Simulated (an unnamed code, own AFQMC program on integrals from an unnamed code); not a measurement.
# N2H2 (singlet): AFQMC on the coupled-cluster ladder at scale of all distances = 2.031, cc-pVDZ

Aim: compute N2H2 (singlet) with auxiliary-field quantum Monte Carlo on the same integrals as coupled cluster, and set the energies side by side.

Program: unnamed code, Gaussian basis, and an in-house AFQMC program on its integrals; all values are calculated. Level of theory: cc-pVDZ, frozen cores. These are calculated values, not measurements.

The runs, in order: PBE (unrestricted); r2SCAN (unrestricted); PBE0 (unrestricted); B3LYP (unrestricted); wB97M-V (unrestricted); B2PLYP (unrestricted); CCSD(T) on RHF; Phaseless AFQMC, single-determinant trial on RHF; UHF; CCSD(T) on UHF; Phaseless AFQMC, CISD trial on UHF; Phaseless AFQMC, single-determinant trial on UHF.

15 further runs of the same task are left out: 3 for a known fault of the program, 12 that didn't finish.

### 1 The system

The geometry derives from a PBE0/def2-TZVP stationary point (not a proven minimum). All distances are scaled together.

4 atoms, charge 0, spin multiplicity 1.

Atoms are counted from 1 here; the program's logs count them from 0.

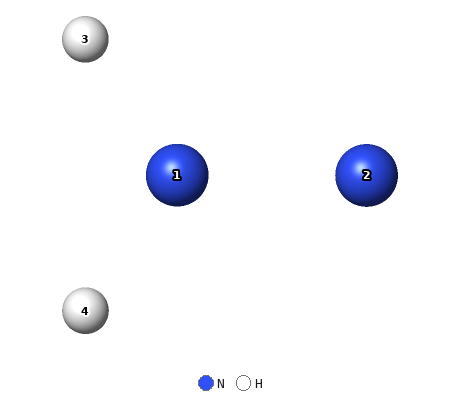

The geometry (nitrogen blue, hydrogen white); atoms are numbered from 1 in the order of the file.

### 2 PBE (unrestricted)

Contents of in.yaml:

```yaml
crystal:
  periodic: [false, false, false]
  atoms:
    - {symbol: N, position_ang: [0.000000, 0.000000, 1.060610]}
    - {symbol: N, position_ang: [0.000000, 0.000000, -1.383834]}
    - {symbol: H, position_ang: [0.000000, 1.757045, 2.245817]}
    - {symbol: H, position_ang: [0.000000, -1.757045, 2.245817]}
basis:
  gaussian: {orbitals: cc-pVDZ}
magnetization: {spin_polarized: true, initial_magnetization: 0}
hamiltonian: {xc: {name: PBE}}
output: {orbitals: {seedname: orbitals}}
```

Command:

```
$ dft run in.yaml --threads 1 --pin off --events-out ev --progress --plain --max-ram 1382MiB
```

Log:

```text
Functional definition: PBE
  name "PBE"
  cite "Perdew, Burke & Ernzerhof, Phys. Rev. Lett. 77, 3865 (1996) doi:10.1103/PhysRevLett.77.3865"
  parent pbe
  parameter kappa = 0.804
  parameter beta = 0.06672455060314922
  exchange = pbe_x(kappa = kappa, mu = beta*pi^2/3)
  correlation = pbe_c(beta = beta)
512 factors; their error is unknown
mean field evaluation 1: about -2985.2140 eV, gradient 2.6e1 eV
mean field evaluation 2: about -2918.8251 eV, gradient 6.4e1 eV
mean field evaluation 4: about -2912.6157 eV, gradient 9.5e1 eV
mean field evaluation 8: about -2991.1231 eV, gradient 1.5e-1 eV
mean field evaluation 16: about -2991.4980 eV, gradient 1.6e0 eV
mean field evaluation 32: about -2994.0773 eV, gradient 9.7e0 eV
mean field evaluation 64: about -2994.6253 eV, gradient 1.2e-5 eV
mean field evaluation 96: about -2989.4898 eV, gradient 1.3e-1 eV
mean field evaluation 128: about -2992.9665 eV, gradient 3.9e-3 eV
mean field evaluation 160: about -2987.7933 eV, gradient 1.2e1 eV
mean field evaluation 192: about -2993.3275 eV, gradient 1.3e0 eV
mean field evaluation 224: about -2994.2835 eV, gradient 7.1e-5 eV
mean field evaluation 256: about -2989.6407 eV, gradient 3.3e0 eV
mean field evaluation 288: about -2990.1635 eV, gradient 9.6e0 eV
mean field -2994.62532493 eV, -110.0504508611 hartree, gradient 1.2e-5 eV, S^2 3.289602; 19 other end points of the search recorded, 0 dependent functions left out
reference -2994.62535728 eV, -110.0504520502 hartree; 8, 8 occupied and 30, 30 virtual orbitals, 512 factors
Total energy: -2994.62535728 eV, -110.0504520502 hartree
```

Run time: 6 s. Hardware: 1 thread of AMD EPYC 9R14 (Zen 4), shared host.

From the report: ⟨S²⟩ of the determinant 3.290 (pure singlet: 0.00). The determinant is far from a pure spin state, so its energy mixes those of several spin states (harmless only where they are near-degenerate, as at dissociation).

### 3 r2SCAN (unrestricted)

Changes to in.yaml since step 2:

```diff
@@ -10,3 +10,2 @@
 magnetization: {spin_polarized: true, initial_magnetization: 0}
-hamiltonian: {xc: {name: PBE}}
-output: {orbitals: {seedname: orbitals}}
+hamiltonian: {xc: {name: r2SCAN}}
```

Launched as before.

Log (excerpt; [...] marks lines left out):

```text
Functional definition: r2SCAN
  name "r2SCAN"
  cite "Furness, Kaplan, Ning, Perdew & Sun, J. Phys. Chem. Lett. 11, 8208 (2020) doi:10.1021/acs.jpclett.0c02405"
  cite "Furness, Kaplan, Ning, Perdew & Sun, J. Phys. Chem. Lett. 11, 9248 (2020) doi:10.1021/acs.jpclett.0c03077"
  parent r2scan
[...]
512 factors; their error is unknown
[...]
mean field -2997.23458659 eV, -110.1463394587 hartree, gradient 9.7e-7 eV, S^2 3.512697; 23 other end points of the search recorded, 0 dependent functions left out
reference -2997.23459673 eV, -110.1463398314 hartree; 8, 8 occupied and 30, 30 virtual orbitals, 512 factors
Total energy: -2997.23459673 eV, -110.1463398314 hartree
```

Run time: 17 s. Hardware: 1 thread of AMD EPYC 9R14 (Zen 4), shared host.

From the report: ⟨S²⟩ of the determinant 3.513 (pure singlet: 0.00). The determinant is far from a pure spin state, so its energy mixes those of several spin states (harmless only where they are near-degenerate, as at dissociation).

### 4 PBE0 (unrestricted)

Changes to in.yaml since step 3:

```diff
@@ -10,2 +10,3 @@
 magnetization: {spin_polarized: true, initial_magnetization: 0}
-hamiltonian: {xc: {name: r2SCAN}}
+hamiltonian: {xc: {name: PBE0}}
+output: {orbitals: {seedname: orbitals}}
```

Launched as before.

Log (excerpt; [...] marks lines left out):

```text
Functional definition: PBE0
  name "PBE0"
  cite "Adamo & Barone, J. Chem. Phys. 110, 6158 (1999) doi:10.1063/1.478522"
  cite "Perdew, Burke & Ernzerhof, Phys. Rev. Lett. 77, 3865 (1996) doi:10.1103/PhysRevLett.77.3865"
  parent pbe
[...]
364 factors; integrals over basis functions are off by at most 8.8e-4 eV
[...]
mean field -2995.10274964 eV, -110.0679958958 hartree, gradient 6.2e-6 eV, S^2 3.603900; 15 other end points of the search recorded, 0 dependent functions left out
reference -2995.10277456 eV, -110.0679968116 hartree; 8, 8 occupied and 30, 30 virtual orbitals, 364 factors
Total energy: -2995.10277456 eV, -110.0679968116 hartree
```

Run time: 6 s. Hardware: 1 thread of AMD EPYC 9R14 (Zen 4), shared host.

From the report: ⟨S²⟩ of the determinant 3.604 (pure singlet: 0.00). The determinant is far from a pure spin state, so its energy mixes those of several spin states (harmless only where they are near-degenerate, as at dissociation).

### 5 B3LYP (unrestricted)

Changes to in.yaml since step 4:

```diff
@@ -10,3 +10,2 @@
 magnetization: {spin_polarized: true, initial_magnetization: 0}
-hamiltonian: {xc: {name: PBE0}}
-output: {orbitals: {seedname: orbitals}}
+hamiltonian: {xc: {name: B3LYP}}
```

Same command.

Log (excerpt; [...] marks lines left out):

```text
Functional definition: B3LYP
  name "B3LYP"
  cite "Stephens, Devlin, Chabalowski & Frisch, J. Phys. Chem. 98, 11623 (1994) doi:10.1021/j100096a001"
  cite "Becke, Phys. Rev. A 38, 3098 (1988) doi:10.1103/PhysRevA.38.3098"
  cite "Lee, Yang & Parr, Phys. Rev. B 37, 785 (1988) doi:10.1103/PhysRevB.37.785"
  cite "Vosko, Wilk & Nusair, Can. J. Phys. 58, 1200 (1980) doi:10.1139/p80-159"
[...]
364 factors; integrals over basis functions are off by at most 8.8e-4 eV
[...]
mean field -2998.49026397 eV, -110.1924847513 hartree, gradient 5.2e-6 eV, S^2 3.494702; 19 other end points of the search recorded, 0 dependent functions left out
reference -2998.49048099 eV, -110.1924927265 hartree; 8, 8 occupied and 30, 30 virtual orbitals, 364 factors
Total energy: -2998.49048099 eV, -110.1924927265 hartree
```

Run time: 6.5 s. Hardware: 1 thread of AMD EPYC 9R14 (Zen 4), shared host.

From the report: ⟨S²⟩ of the determinant 3.495 (pure singlet: 0.00). The determinant is far from a pure spin state, so its energy mixes those of several spin states (harmless only where they are near-degenerate, as at dissociation).

### 6 wB97M-V (unrestricted)

Changes to in.yaml since step 5:

```diff
@@ -10,2 +10,3 @@
 magnetization: {spin_polarized: true, initial_magnetization: 0}
-hamiltonian: {xc: {name: B3LYP}}
+hamiltonian: {xc: {name: wB97M-V}}
+output: {orbitals: {seedname: orbitals}}
```

Same command.

Log (excerpt; [...] marks lines left out):

```text
Functional definition: wB97M-V
  name "wB97M-V"
  cite "Mardirossian & Head-Gordon, J. Chem. Phys. 144, 214110 (2016) doi:10.1063/1.4952647"
  cite "Becke, J. Chem. Phys. 107, 8554 (1997) doi:10.1063/1.475007"
  cite "Vydrov & Van Voorhis, J. Chem. Phys. 133, 244103 (2010) doi:10.1063/1.3521275"
  # Of w^i u^j: cxij and so on, Table III.
[...]
  gx(w, u) = 1 - cx + cx01*u + cx10*w
  gss(w, u) = css00 + css04*u^4 + css10*w + css20*w^2 + css43*w^4*u^3
  gos(w, u) = cos00 + cos10*w + (cos20 + cos21*u)*w^2 + (cos60 + cos61*u)*w^6
[...]
      + integral(e_c_pw_mod_opposite_spin*gos(b97_w_opposite, b97_u_opposite)) + vv10(b, c)
364 factors; integrals over basis functions are off by at most 8.8e-4 eV
100 factors; integrals over basis functions are off by at most 2.8e-5 eV
[...]
mean field -2997.12525673 eV, -110.1423216603 hartree, gradient 4.7e-6 eV, S^2 3.607458; 8 other end points of the search recorded, 0 dependent functions left out
reference -2997.12528553 eV, -110.1423227189 hartree; 8, 8 occupied and 30, 30 virtual orbitals, 364 factors
Total energy: -2997.12528553 eV, -110.1423227189 hartree
```

Wall time 11 s (1 thread of AMD EPYC 9R14 (Zen 4), shared host).

From the report: ⟨S²⟩ of the determinant 3.607 (pure singlet: 0.00). The determinant is far from a pure spin state, so its energy mixes those of several spin states (harmless only where they are near-degenerate, as at dissociation).

### 7 B2PLYP (unrestricted)

Changes to in.yaml since step 6:

```diff
@@ -10,3 +10,3 @@
 magnetization: {spin_polarized: true, initial_magnetization: 0}
-hamiltonian: {xc: {name: wB97M-V}}
-output: {orbitals: {seedname: orbitals}}
+hamiltonian: {xc: {name: B2PLYP}}
+correlation: {electrons: outside_noble_gas}
```

Launched as before.

Log (excerpt; [...] marks lines left out):

```text
Functional definition: B2PLYP
  name "B2PLYP"
  cite "Grimme, J. Chem. Phys. 124, 034108 (2006) doi:10.1063/1.2148954"
  cite "Becke, Phys. Rev. A 38, 3098 (1988) doi:10.1103/PhysRevA.38.3098"
  cite "Lee, Yang & Parr, Phys. Rev. B 37, 785 (1988) doi:10.1103/PhysRevB.37.785"
[...]
364 factors; integrals over basis functions are off by at most 8.8e-4 eV
[...]
mean field -2994.48747993 eV, -110.0453851511 hartree, gradient 2.9e-6 eV, S^2 3.738542; 5 other end points of the search recorded, 0 dependent functions left out
2 core orbitals not correlated: weight in the atoms' cores, before any rotation towards them, 1.000 or more for the frozen orbitals, at most 0.000 for the correlated occupied ones
reference -2994.48761920 eV, -110.0453902691 hartree; 6, 6 occupied and 30, 30 virtual orbitals, 364 factors
second order -4.95968780 eV of doubles, -0.00000000 eV of singles
Total energy: -2995.82673491 eV, -110.0946018636 hartree
```

Wall time 2.3 s (1 thread of AMD EPYC 9R14 (Zen 4), shared host).

From the report: ⟨S²⟩ of the determinant 3.739 (pure singlet: 0.00). The determinant is far from a pure spin state, so its energy mixes those of several spin states (harmless only where they are near-degenerate, as at dissociation).

### 8 CCSD(T) on RHF

Changes to in.yaml since step 7:

```diff
@@ -9,4 +9,3 @@
   gaussian: {orbitals: cc-pVDZ}
-magnetization: {spin_polarized: true, initial_magnetization: 0}
-hamiltonian: {xc: {name: B2PLYP}}
-correlation: {electrons: outside_noble_gas}
+magnetization: {spin_polarized: false}
+correlation: {method: ccsd_t, electrons: outside_noble_gas, hamiltonian_folder: ham}
```

The command is unchanged.

Log (excerpt; [...] marks lines left out):

```text
Functional definition: HF
  name "HF"
  cite "Fock, Z. Phys. 61, 126 (1930) doi:10.1007/BF01340294"
  parent pbe
[...]
364 factors; integrals over basis functions are off by at most 8.8e-4 eV
[...]
mean field -2973.31209178 eV, -109.2672039896 hartree, gradient 1.7e-6 eV, S^2 0.000000; 20 other end points of the search recorded, 0 dependent functions left out; unrestricted orbitals would lower it
[...]
determinant -2973.31209178 eV, -109.2672039896 hartree, with singles and doubles -2984.94219845 eV, -109.6946025266 hartree
determinant -2973.20986382 eV, -109.2634471812 hartree, with singles and doubles -2984.73698158 eV, -109.6870609455 hartree
determinant -2972.30384931 eV, -109.2301517623 hartree, with singles and doubles -2984.54492739 eV, -109.6800030844 hartree
determinant -2972.18050518 eV, -109.2256189489 hartree, with singles and doubles -2984.33380519 eV, -109.6722444867 hartree
[...]
determinant -2970.59636953 eV, -109.1674030377 hartree, with singles and doubles -2980.72357213 eV, -109.5395708687 hartree
determinant -2970.59636953 eV, -109.1674030377 hartree, with singles and doubles -2988.16258182 eV, -109.8129494326 hartree
unrestricted determinant -2986.81500023 eV, -109.7634267226 hartree, S^2 3.8697
2 core orbitals not correlated: weight in the atoms' cores, before any rotation towards them, 1.000 or more for the frozen orbitals, at most 0.000 for the correlated occupied ones
reference -2971.18734164 eV, -109.1891208623 hartree; 6, 6 occupied and 30, 30 virtual orbitals, 364 factors
second order -14.50453852 eV of doubles, -0.00000000 eV of singles
cycle   1  -11.19571544 eV  change    -1.5e0 eV  update   2.5e-1
[...]
cycle  46  -16.97696588 eV  change    8.7e-6 eV  update   8.9e-7
perturbative correction -7.87916918 eV, -0.2895541267 hartree
WARN: the results are in doubt because among natural orbitals the method converges to other amplitudes
Total energy: -2996.04347671 eV, -110.1025669778 hartree
In doubt: among natural orbitals the method converges to other amplitudes
```

It took 4.1 s on 1 thread of AMD EPYC 9R14 (Zen 4), shared host.

From the report: correlation -24.8561 eV; T1 0.156; largest double amplitude 0.90. Mind the lines of doubt at the end of the log.

This run also writes the integrals to the folder ham.

### 9 Phaseless AFQMC, single-determinant trial on RHF

It reads the integrals that the CCSD(T) run on this determinant wrote.

Command:

```
$ afqmc ham --method phaseless --trial hf --walkers 120 --populations 1 --least-time 40 --time-step 0.005 --steps-per-block 20 --equilibration-blocks 160 --max-blocks 600 --target-error 0.00252 --factor-cut 1e-05 --seed 6443 --taylor-order 6
```

Log:

```text
orbitals 36  electrons 6 6  factors 221 of 364
reference energy -109.18912086 Eh
CCSD correlation -0.62389147 Eh in 37 cycles, weight of the determinant in the CISD state 0.2884
energy of the start -109.189121 Eh
 block  time / (1/Eh)  mean weight  energy / Eh
     1     0.100  1.0025  -109.281820
     2     0.200  1.0030  -109.353662
     3     0.300  1.0023  -109.380203
     4     0.400  1.0016  -109.440530
     5     0.500  1.0030  -109.464089
     6     0.600  1.0044  -109.497077
     7     0.700  1.0024  -109.512681
     8     0.800  0.9996  -109.499243
     9     0.900  1.0014  -109.525843
    10     1.000  1.0017  -109.554824
    20     2.000  0.9969  -109.593061
    39     3.900  1.0039  -109.617767
    58     5.800  0.9975  -109.640741
    77     7.700  1.0029  -109.586656
    96     9.600  1.0001  -109.745544
   115    11.500  0.9961  -109.681541
   134    13.400  0.9994  -109.648571
   153    15.300  0.9979  -109.695122
   172    17.200  1.0015  -109.724995
   191    19.100  0.9998  -109.634245
   210    21.000  1.0019  -109.675092
   229    22.900  1.0013  -109.628979
   248    24.800  1.0001  -109.696762
   267    26.700  1.0021  -109.674296
   286    28.600  0.9943  -109.595434
   305    30.500  1.0006  -109.629373
   324    32.400  1.0001  -109.602224
   343    34.300  0.9978  -109.682102
   362    36.200  0.9992  -109.610019
   381    38.100  1.0005  -109.651926
   400    40.000  0.9957  -109.618349
   419    41.900  0.9997  -109.831147
   438    43.800  1.0030  -109.829231
   457    45.700  1.0003  -109.690744
   476    47.600  1.0011  -109.553082
   495    49.500  0.9983  -109.612362
   514    51.400  0.9966  -109.618022
   533    53.300  1.0020  -109.650923
   552    55.200  0.9998  -109.654310
   571    57.100  0.9999  -109.667817
   590    59.000  1.0003  -109.724835
   609    60.900  0.9982  -109.653528
   628    62.800  0.9986  -109.721902
   647    64.700  0.9979  -109.708596
   666    66.600  0.9994  -109.816573
   685    68.500  0.9994  -109.694105
   704    70.400  0.9981  -109.699033
   723    72.300  0.9967  -109.579300
   742    74.200  1.0011  -109.743637
blocks merged  error / Eh  count
     1  0.003051  600
     2  0.003994  300
     4  0.005179  150
     8  0.006132  75
    16  0.006650  37
    32  0.007172  18
    64  0.007572  9
energy -109.686160 +/- 0.007172 Eh
```

Energy -2984.7125 ± 0.1952 eV. Caveats: constraint bias not in the error; error above the target; other amplitudes.

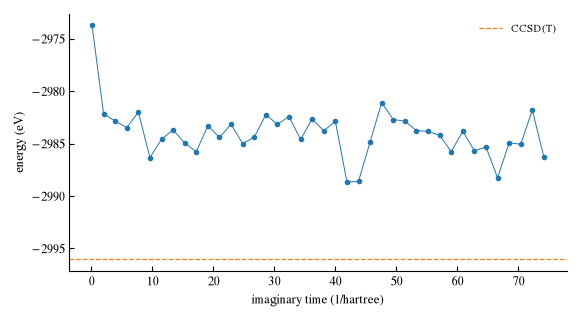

Block energies along the walk.

### 10 UHF

Changes to in.yaml since step 8:

```diff
@@ -9,3 +9,4 @@
   gaussian: {orbitals: cc-pVDZ}
-magnetization: {spin_polarized: false}
-correlation: {method: ccsd_t, electrons: outside_noble_gas, hamiltonian_folder: ham}
+magnetization: {spin_polarized: true, initial_magnetization: 0}
+hamiltonian: {xc: hf}
+output: {orbitals: {seedname: orbitals}}
```

Command:

```
$ dft run in.yaml --threads 1 --pin off --events-out ev --progress --plain --max-ram 1382MiB
```

Log (excerpt; [...] marks lines left out):

```text
Functional definition: HF
  name "HF"
  cite "Fock, Z. Phys. 61, 126 (1930) doi:10.1007/BF01340294"
  parent pbe
[...]
364 factors; integrals over basis functions are off by at most 8.8e-4 eV
[...]
mean field -2986.81500023 eV, -109.7634267226 hartree, gradient 9.7e-7 eV, S^2 3.869720; 6 other end points of the search recorded, 0 dependent functions left out
reference -2986.81500023 eV, -109.7634267226 hartree; 8, 8 occupied and 30, 30 virtual orbitals, 364 factors
Total energy: -2986.81500023 eV, -109.7634267226 hartree
```

Wall time 0.63 s (1 thread of AMD EPYC 9R14 (Zen 4), shared host).

From the report: ⟨S²⟩ of the determinant 3.870 (pure singlet: 0.00). The determinant is far from a pure spin state, so its energy mixes those of several spin states (harmless only where they are near-degenerate, as at dissociation).

### 11 CCSD(T) on UHF

Changes to in.yaml since step 10:

```diff
@@ -10,3 +10,2 @@
 magnetization: {spin_polarized: true, initial_magnetization: 0}
-hamiltonian: {xc: hf}
-output: {orbitals: {seedname: orbitals}}
+correlation: {method: ccsd_t, electrons: outside_noble_gas, hamiltonian_folder: ham}
```

Same command.

Log (excerpt; [...] marks lines left out):

```text
Functional definition: HF
  name "HF"
  cite "Fock, Z. Phys. 61, 126 (1930) doi:10.1007/BF01340294"
  parent pbe
[...]
364 factors; integrals over basis functions are off by at most 8.8e-4 eV
[...]
mean field -2986.81500023 eV, -109.7634267226 hartree, gradient 9.7e-7 eV, S^2 3.869720; 26 other end points of the search recorded, 0 dependent functions left out
determinant -2986.81500023 eV, -109.7634267226 hartree, with singles and doubles -2991.80165003 eV, -109.9466827226 hartree
determinant -2985.53552126 eV, -109.7164067377 hartree, with singles and doubles -2991.15460520 eV, -109.9229042637 hartree
determinant -2985.53550723 eV, -109.7164062222 hartree, with singles and doubles -2991.15459056 eV, -109.9229037258 hartree
determinant -2985.53433698 eV, -109.7163632160 hartree, with singles and doubles -2991.15390255 eV, -109.9228784419 hartree
[...]
determinant -2973.31209178 eV, -109.2672039896 hartree, with singles and doubles -2984.94097324 eV, -109.6945575010 hartree
determinant -2983.71312887 eV, -109.6494350526 hartree, with singles and doubles -2991.47962095 eV, -109.9348483722 hartree
2 core orbitals not correlated: weight in the atoms' cores, before any rotation towards them, 1.000 or more for the frozen orbitals, at most 0.000 for the correlated occupied ones
reference -2986.81500023 eV, -109.7634267226 hartree; 6, 6 occupied and 30, 30 virtual orbitals, 364 factors
second order -4.02626039 eV of doubles, -0.00000000 eV of singles
cycle   1  -4.98850751 eV  change   -1.9e-3 eV  update   5.1e-3
[...]
cycle  34  -5.02502852 eV  change    2.0e-6 eV  update   7.5e-6
perturbative correction -0.08964260 eV, -0.0032943048 hartree
WARN: the results are in doubt because among natural orbitals the method converges to other amplitudes
Total energy: -2991.92967135 eV, -109.9513874194 hartree
In doubt: among natural orbitals the method converges to other amplitudes
```

It took 7 s on 1 thread of AMD EPYC 9R14 (Zen 4), shared host.

From the report: ⟨S²⟩ of the determinant 3.870 (pure singlet: 0.00); correlation -5.1147 eV; T1 0.025; largest double amplitude 0.12. The determinant is far from a pure spin state, so its energy mixes those of several spin states (harmless only where they are near-degenerate, as at dissociation). The program marks this result as in doubt; its last lines say why.

This run also writes the integrals to the folder ham.

(Continued in part 2 of 2.)
